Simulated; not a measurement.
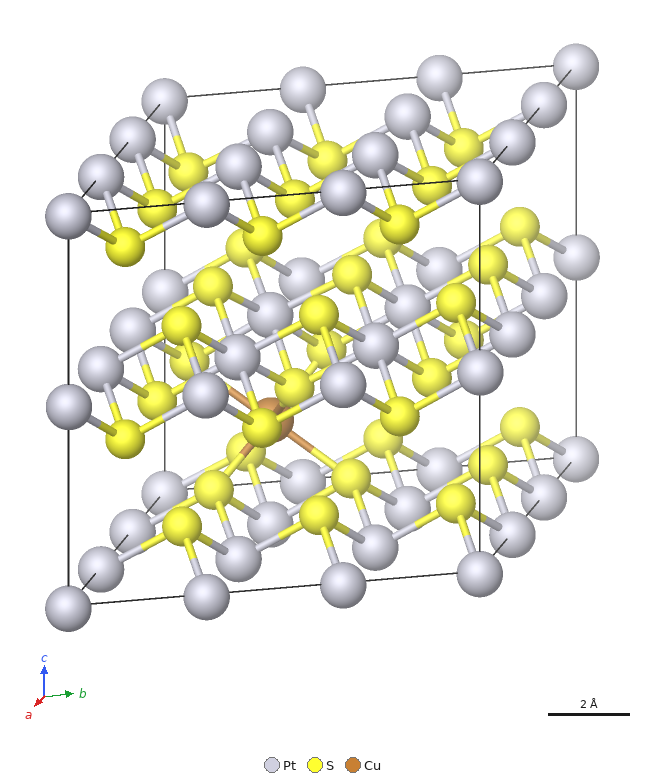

Fig. 1: The structure as given in the input (ball-and-stick view of the cell of the calculation, seen slightly off an axis). An atom can appear more than once, as a periodic image.

**Single-point calculation of CuPt18S36 (part 1 of 2)**

System: CuPt18S36 (defect cell, 55 atoms in the cell).
Method: DFT PBE, scalar-relativistic, plane waves, PAW, spin-polarised.

The structure derives from an entry of the Crystallography Open Database.

Input:
```yaml
crystal:
  lattice:
    - [10.6296, 0.0, 0.0]
    - [-5.3148, 9.205504, 0.0]
    - [0.0, 0.0, 10.0776]
  atoms:
    - { symbol: Pt, position: [0.001153119, -0.0001443924, -0.0069752669] }
    - { symbol: Pt, position: [-4.92217e-05, 0.0010327364, 0.5066764095] }
    - { symbol: Pt, position: [0.0011773288, 0.3359691294, -0.0070001694] }
    - { symbol: Pt, position: [-0.000165289, 0.3331270033, 0.5068672071] }
    - { symbol: Pt, position: [0.0012740912, 0.6679660109, -0.0063317576] }
    - { symbol: Pt, position: [0.0014435153, 0.6678623665, 0.5042567525] }
    - { symbol: Pt, position: [0.3332349508, -0.0002883658, -0.0071921318] }
    - { symbol: Pt, position: [0.3360768255, 0.0010618348, 0.5067142729] }
    - { symbol: Pt, position: [0.3346676841, 0.3347044467, -0.0170223745] }
    - { symbol: Pt, position: [0.3348251965, 0.3345550509, 0.5167187573] }
    - { symbol: Pt, position: [0.3332355554, 0.6682969495, -0.0073706893] }
    - { symbol: Pt, position: [0.3360896344, 0.6693651578, 0.5068022351] }
    - { symbol: Pt, position: [0.6679828717, 0.0013386999, -0.0045508892] }
    - { symbol: Pt, position: [0.6680788917, 0.0011609567, 0.5060348406] }
    - { symbol: Pt, position: [0.6694943515, 0.3359857785, -0.007114113] }
    - { symbol: Pt, position: [0.6684108417, 0.3331173641, 0.5070835141] }
    - { symbol: Pt, position: [0.6696011529, 0.6682962363, -0.0072548266] }
    - { symbol: Pt, position: [0.668411707, 0.669495429, 0.5069753647] }
    - { symbol: S, position: [0.1127495064, 0.2237209771, 0.1137977886] }
    - { symbol: S, position: [0.1093475115, 0.2217822096, 0.6322723285] }
    - { symbol: S, position: [0.1121257146, 0.5572980469, 0.1172448248] }
    - { symbol: S, position: [0.1120954092, 0.5571262554, 0.6277829768] }
    - { symbol: S, position: [0.11206998, 0.8894491367, 0.1173002627] }
    - { symbol: S, position: [0.112156417, 0.8893650952, 0.6276608934] }
    - { symbol: S, position: [0.4457563085, 0.2235510601, 0.1135865055] }
    - { symbol: S, position: [0.4474416502, 0.2217746125, 0.6324459001] }
    - { symbol: S, position: [0.445900941, 0.5572151085, 0.1133580693] }
    - { symbol: S, position: [0.4475048272, 0.5600234575, 0.6325030799] }
    - { symbol: S, position: [0.4447380469, 0.8896998328, 0.117699783] }
    - { symbol: S, position: [0.4461975913, 0.8902698739, 0.6286931767] }
    - { symbol: S, position: [0.7795277051, 0.2244188647, 0.1179005282] }
    - { symbol: S, position: [0.7789899283, 0.222759535, 0.6292329056] }
    - { symbol: S, position: [0.7797614524, 0.5572435867, 0.1172775925] }
    - { symbol: S, position: [0.7801446696, 0.5571966262, 0.6279385734] }
    - { symbol: S, position: [0.7795336439, 0.8897601667, 0.1178704029] }
    - { symbol: S, position: [0.779102418, 0.8904253694, 0.6289018578] }
    - { symbol: S, position: [0.223824705, 0.1126127951, 0.3859063551] }
    - { symbol: S, position: [0.2218909302, 0.1092404828, 0.8674098409] }
    - { symbol: S, position: [0.2236865037, 0.4456271799, 0.3860780397] }
    - { symbol: S, position: [0.2218863593, 0.4473383069, 0.8672661892] }
    - { symbol: S, position: [0.2245215125, 0.7794115476, 0.3818054361] }
    - { symbol: S, position: [0.2228722478, 0.7788664087, 0.8704522172] }
    - { symbol: S, position: [0.5574021809, 0.1120069351, 0.3824653847] }
    - { symbol: S, position: [0.5572559307, 0.111978029, 0.8719049313] }
    - { symbol: S, position: [0.5573642964, 0.4457897575, 0.3863566184] }
    - { symbol: S, position: [0.5601442825, 0.4474003588, 0.8671979004] }
    - { symbol: S, position: [0.5573592242, 0.7796452875, 0.382433462] }
    - { symbol: S, position: [0.5573158908, 0.7800385691, 0.8717702474] }
    - { symbol: S, position: [0.8895592414, 0.1119545025, 0.382388817] }
    - { symbol: S, position: [0.889495939, 0.1120659548, 0.8720469583] }
    - { symbol: S, position: [0.8898067292, 0.4446224833, 0.3819933967] }
    - { symbol: S, position: [0.8903929856, 0.4460942479, 0.8710011738] }
    - { symbol: S, position: [0.8898604564, 0.7794113015, 0.3818421195] }
    - { symbol: S, position: [0.8905275216, 0.7789946399, 0.8708265928] }
    - { symbol: Cu, position: [0.3381777689, 0.3378208884, 0.24985996] }
magnetization:
  spin_polarized: true
basis:
  ecutwfc: 420
  fft_grid_basis: typed
kpoints:
  mp_grid: { grid: [3, 3, 1] }
hamiltonian:
  xc: pbe
  pseudopotentials: { kind: paw }
scf:
  occupations: { method: gaussian, width: 0.05 }
  n_extra_bands: 20
output:
  forces: true
  stress: false
  eigenvalues: true
  bader: false
  write_density: false
  volumetric_format: npy
  populations: true
  band_densities:
    - { e_range: [-0.25, 0.25] }
    - { e_range: [-1.2, 0.0] }
    - { e_range: [0.0, 1.2] }
  dos:
    e_range: [-30, 8]
    de: 0.02
    method: { smearing: { sigma: 0.03, scheme: gaussian } }
    projected: { site_lists: { Cu: [Cu], Pt: [Pt], S: [S] } }
checkpoint:
  read: start.run
  write: ck
  compress: false
  write_wavefunctions: false
  write_every: 100000
```

Launch command:
```bash
dft run input.yaml --threads 8 --pin off --max-ram 16384MiB --backend cpu --events-out ev --progress --plain --runs-dir out
```

The program's output:
```
Warning: checkpoint.read: spin seed differs: saved b631bda539ec…, current 3837859d049a…; the loaded state replaces the seed-built initial guess (but the starting_ns of a DFT+U solve that opens without the state's occupation matrices), so the run may converge into the producing seed's basin, or, where the symmetry group that follows from this deck's starting moments and starting_ns does not hold the saved magnetisation, lose that magnetisation at its first build. Where atoms have moved since the state was saved, this difference can also decide whether moments are moved with them. A self-consistent run of this deck without the state starts from its starting moments and, under a DFT+U term, its starting_ns
scf.n_extra_bands = 20 over 280 filled bands (N_el = 559.0): the run solves 300 bands
Engine: dft, x86_64-unknown-linux-gnu
Pseudopotentials: kind: paw
Pseudopotential: Pt, paw, valence charge 18, recommended cutoff 420 eV (normal), Pt.paw
Pseudopotential: S, paw, valence charge 6, recommended cutoff 420 eV (normal), S.paw
Pseudopotential: Cu, paw, valence charge 19, recommended cutoff 420 eV (normal), Cu.paw
Functional definition: PBE
  parameter kappa = 0.804
  parameter beta = 0.06672455060314922
  exchange = pbe_x(kappa = kappa, mu = beta*pi^2/3)
  correlation = pbe_c(beta = beta)
Crystal: 55 atoms, lattice volume = 986.101 Å³
Basis set: ecut = 420 eV, 19263 PW (Γ), exchange–correlation on 144×144×144 points (8 copies of the dense FFT grid, shifted against one another)
Bands: 300, of which v1, the nominal top of the filled ones, is band 280 counted from 1 (279 counted from 0)
Symmetry: 1 space group operations
Space group: P1 (ITA 1), of the structure as read, at distance tolerance 1.0e-4 Å
k-points: 5 of 9 (time reversal used)
Non-local potential: Pt, projectors of the file, l = 0: 3, l = 1: 2, l = 2: 2, l = 3: 1
Non-local potential: S, projectors of the file, l = 0: 2, l = 1: 2, l = 2: 2
Non-local potential: Cu, projectors of the file, l = 0: 3, l = 1: 2, l = 2: 3, l = 3: 1
PAW form: soft (Blöchl's): semilocal exchange-correlation on the pseudo side does not see the compensation charge
PAW one-centre angular grid: Pt, 590 points (default); XC on 64 Gauss nodes
PAW one-centre angular grid: S, 110 points (default); XC on 64 Gauss nodes
PAW one-centre angular grid: Cu, 590 points (default); XC on 64 Gauss nodes
Initial density: read from a saved state, or passed on in memory by an earlier SCF of this step, an earlier step, the calling program or the single point that the run made first
Stability of the state it starts from, as read at its close in the collinear treatment: not read negative (Ritz values of 1 − χ₀K, real part plus size of imaginary part, from 1.1 to 1.1, by its mixing steps under no symmetry); its run was given moments
Initial wavefunctions: pseudopotential atomic-orbital guess
Functional: x = pbe(κ = 0.804, μ = 0.2195149727645171), c = pbe(β = 0.06672455060314922)
iter 1 solved again at ethr=4.89e-8 eV; its pass at ethr=3.10e-3 eV (dr2=2.73e-4 eV) is discarded
SCF iter   1: F=—  HF=-264530.839311 eV  |F-HF|=—  |Δ(HF+E_count)|=         —  Δρ=8.44e-7 (↑8.38e-7 ↓8.44e-7)  dr2=9.86e-8  dr2_m=5.78e-12  M=0.000 μB ∫|m|=0.000 μB  β_m=0.30  ethr=4.89e-8  ⟨swp⟩=4.0  Hψ=21422  notcnv=0
preconditioner: auto → Resta (q_TF=auto, 2.482 Å⁻¹)  ε∞=12.9  [insulator: Δε(μ)=0.066 eV  Ē_g=6.926 eV  σ=0.050 eV  W_gap=0.63  n_scr=252 (ndim 8)  ℏωp=23.9 eV  f_vac=0.013  D(μ)=16.52/eV (n_scr^D=82)  ε∞_Penn≈12.9]
spin=Collinear: Resta preconditioning applied to the charge; magnetization (m = ρ↑ − ρ↓) channel mixes plain (no charge-response kernel on spin).
SCF iter   2: F=—  HF=-264530.841126 eV  |F-HF|=—  |Δ(HF+E_count)|=   1.82e-3  Δρ=5.84e-7 (↑5.84e-7 ↓5.77e-7)  dr2=4.07e-8  dr2_m=3.80e-12  M=0.000 μB ∫|m|=0.000 μB  β_m=0.48  ethr=1.76e-11  ⟨swp⟩=6.2  Hψ=13688  notcnv=0
SCF iter   3: F=-264530.841126 eV  HF=-264530.841126 eV  |F-HF|=1.26e-8  |Δ(HF+E_count)|=   8.67e-9  Δρ=7.68e-7 (↑7.58e-7 ↓7.68e-7)  dr2=2.55e-8  dr2_m=1.06e-12  M=0.000 μB ∫|m|=0.000 μB  ethr=7.29e-12  ⟨swp⟩=1.0  Hψ=8856  notcnv=0
SCF 1 converged in 3 iterations: F = -264530.841126 eV  dr2 = 2.55e-8
  greatest PAW one-centre occupation: 1.000 electrons in one spin orbital (limit 2), on the Pt atom at site 13 (counted from 0), in its partial waves of l = 0
NSCF: frozen V_eff on 5 k-points
SCF converged after 3 iterations
Stability not told: four more passes, on both sides of the state, did not bear out a value that the check read (what they give back stands 9.2e-2 off what the trial steps together say and has a step dependence of 5.6e-5, where 9.0e-2 is allowed for the two together; they point to 9.0e-1, and to 8.1e-1 with those two taken off, where more than the noise floor of 7.0e-5 is asked); the value that it reports is 6.0e-1: no lower mode is shown, and none is ruled out
Magnetization: 0.0000 μB (279.5000 up, 279.5000 down)
Absolute magnetization: 0.0000 μB (∫|ρ↑−ρ↓|, with the PAW one-centre terms)
Spin contamination: 0.0000 ħ² per cell (⟨S²⟩ above its minimum at these occupations)
Per-site moments (μB) at R_I (Å): [(1.0354391620274062e-7, 0.9805144911462553), (1.0458296157493711e-7, 0.9805322964826976), (9.463467484900799e-8, 0.980243382320167), (1.166373212989481e-7, 0.980822618711046), (7.436784468010885e-8, 0.9848071055645962), (3.693881763454841e-8, 0.9850930070068524), (1.1727338583221258e-7, 0.9808024225953116), (9.406671594257525e-8, 0.9802115511240715), (1.3472858126543628e-7, 0.981727439798521), (1.3389735007902896e-7, 0.981743936171173), (1.1845278941980722e-7, 0.9807020964204213), (9.889089123388764e-8, 0.9799964869915051), (3.7428988863238315e-8, 0.985061488572371), (7.491311597341603e-8, 0.984819266412294), (1.0113189640980592e-7, 0.9799632861933382), (1.1874217892646672e-7, 0.9806559568006992), (1.067022672469967e-7, 0.9801256300156042), (1.083752383423587e-7, 0.9801542260145473), (-1.527549114698684e-8, 0.987170640133264), (-2.7583186526920432e-8, 0.981743936171173), (1.67583797932075e-8, 0.9856285980797397), (-7.731300978333203e-9, 0.9850930070068524), (2.075628531015263e-8, 0.9856305543694657), (-1.0406235865905633e-8, 0.9852004700348806), (3.768801417332603e-8, 0.9866978106089788), (-2.7810177937862433e-8, 0.9818297814438798), (3.3518487802069225e-8, 0.9863913521291173), (1.1043181706644985e-9, 0.9821829647750069), (1.4879191593857728e-8, 0.9883801186454888), (4.998365464739063e-8, 0.9799964869915051), (7.491865608928646e-9, 0.9882734824259845), (5.7761422579013795e-8, 0.9806559568006992), (1.5995599106528387e-8, 0.9856770126658492), (-4.299331107035346e-9, 0.9851415020136356), (9.354225563481347e-9, 0.9883689239736984), (6.213185724385543e-8, 0.9801542260145473), (-1.8263611484169564e-8, 0.9871353960413642), (-2.77842713957873e-8, 0.981727439798521), (3.9164424931464075e-8, 0.9867471246862368), (-2.5890394562059325e-8, 0.9818583343304138), (8.105100230751148e-9, 0.9882661900555906), (5.856558314040229e-8, 0.9807020964204213), (1.69678866598453e-8, 0.9856231977939867), (-8.204027412227843e-9, 0.985061488572371), (3.304115342216216e-8, 0.9864221489129082), (1.636698211965995e-9, 0.9822006810089287), (1.5494966952317875e-8, 0.9856695826490457), (-4.89748337735728e-9, 0.985139269899036), (1.7636962428455803e-8, 0.9856518918731924), (-1.3377918559852216e-8, 0.9852296553755169), (1.2738325997454955e-8, 0.98839115808876), (4.7784911107223534e-8, 0.9799632861933382), (8.951561587393801e-9, 0.9883634237112173), (5.899690032620954e-8, 0.9801256300156042), (-6.058503971458498e-8, 1.0073503041042096)]
Free energy (F): -264530.841126 eV
Harris-Foulkes:  -264530.841126 eV  (|F-HF|=1.26e-8)
Internal energy: -264530.820477 eV  (E = F + TS)
E sigma→0 (E₀):  -264530.830802 eV
Entropy (-TS):   -0.020649 eV (-0.375 meV/atom)
Fermi energy:    12.000969 eV
--- Per-component energies (eV) ---
  E_band       = -5979.969392
  E_kinetic    = 15623.289910
  E_local      = -59968.631640  (includes V_loc(G=0)·N_el)
  E_nonlocal   = 4999.918841
  E_hartree    = 23958.528997
  E_xc         = -8303.787863
  E_vxc        = -8724.313021  (∫ρ·V_xc dr)
  E_paw        = -193442.877202  (= ΣΔE_a)
  E_vpaw       = -5827.314120  (= ΣTr[D̂ρ^β])
  E_aug_tail   = 0.003752  (compensation charges beyond the density's cutoff)
  E_ewald      = -47397.265271
  E_smearing   = -0.020649  (= −TS)
  E_closure    = -0.000000  (closes the sum)
  Σ components = -264530.841126   (vs F -264530.841126, Δ=0.00e0)
--- Forces (eV/Å), atoms counted from 1 ---
  atom   1  Pt     0.00111854    -0.00087597     0.00056167
  atom   2  Pt    -0.00032288     0.00072995     0.00019706
  atom   3  Pt    -0.00379595    -0.00076838     0.00399828
  atom   4  Pt     0.00216865    -0.00055394     0.00305076
  atom   5  Pt    -0.00091247     0.00241205     0.00161750
  atom   6  Pt     0.00056283    -0.00029419     0.00109104
  atom   7  Pt    -0.00098618     0.00150541    -0.00316711
  atom   8  Pt     0.00093137    -0.00468770    -0.00440559
  atom   9  Pt     0.00049181    -0.00031930    -0.00608897
  atom  10  Pt    -0.00231927    -0.00003702     0.00599146
  atom  11  Pt    -0.00170311    -0.00114177    -0.00017432
  atom  12  Pt    -0.00402469     0.00271054    -0.00459010
  atom  13  Pt     0.00010841     0.00026340    -0.00130977
  atom  14  Pt     0.00212830    -0.00000757    -0.00186655
  atom  15  Pt     0.00420516    -0.00265732     0.00475890
  atom  16  Pt     0.00002288    -0.00249034    -0.00033143
  atom  17  Pt     0.00337609     0.00026950     0.00282356
  atom  18  Pt    -0.00159755     0.00233883    -0.00298103
  atom  19  S      0.01175208     0.00743988     0.00726358
  atom  20  S     -0.00111595     0.00047598     0.00148479
  atom  21  S      0.00011578     0.00016542    -0.00089496
  atom  22  S      0.00407464     0.00028469    -0.00269498
  atom  23  S      0.00020994    -0.00008424     0.00065227
  atom  24  S      0.00026329     0.00056472    -0.00213746
  atom  25  S     -0.01025017     0.00703261     0.00877967
  atom  26  S      0.00179205    -0.00100674     0.00007021
  atom  27  S      0.00128746    -0.01532487     0.01104742
  atom  28  S      0.00016922    -0.00029066    -0.00282440
  atom  29  S      0.00174074     0.00075229     0.00033359
  atom  30  S      0.00193714     0.00296352     0.01284828
  atom  31  S      0.00019561     0.00252129    -0.00034466
  atom  32  S     -0.00316158     0.00461528    -0.01266346
  atom  33  S      0.00063306     0.00065400    -0.00215789
  atom  34  S     -0.00404665     0.00042743    -0.00253354
  atom  35  S      0.00099751    -0.00069522    -0.00202067
  atom  36  S     -0.00199800    -0.00011410     0.00241655
  atom  37  S      0.00043109     0.01392795    -0.00694965
  atom  38  S      0.00127000    -0.00146527    -0.00143801
  atom  39  S      0.01141966    -0.00554186    -0.00822596
  atom  40  S     -0.00086559     0.00016853     0.00043624
  atom  41  S      0.00251142     0.00150735     0.00017843
  atom  42  S      0.00531267    -0.00096054     0.01352067
  atom  43  S      0.00016426     0.00032660     0.00083416
  atom  44  S     -0.00283602     0.00423687     0.00262802
  atom  45  S     -0.01487169    -0.00550352    -0.01083401
  atom  46  S     -0.00055959    -0.00003270     0.00252747
  atom  47  S      0.00003981     0.00103492     0.00154953
  atom  48  S      0.00240742    -0.00405327     0.00313130
  atom  49  S     -0.00046159    -0.00016655    -0.00051509
```

Timing: the run behind this (55 atoms in its input, 3 SCF iterations) took 11 min on 8 threads of AMD EPYC 7R43 (Zen 3), with a peak memory of 13 GiB. The host was shared with other jobs. The program was a development build.
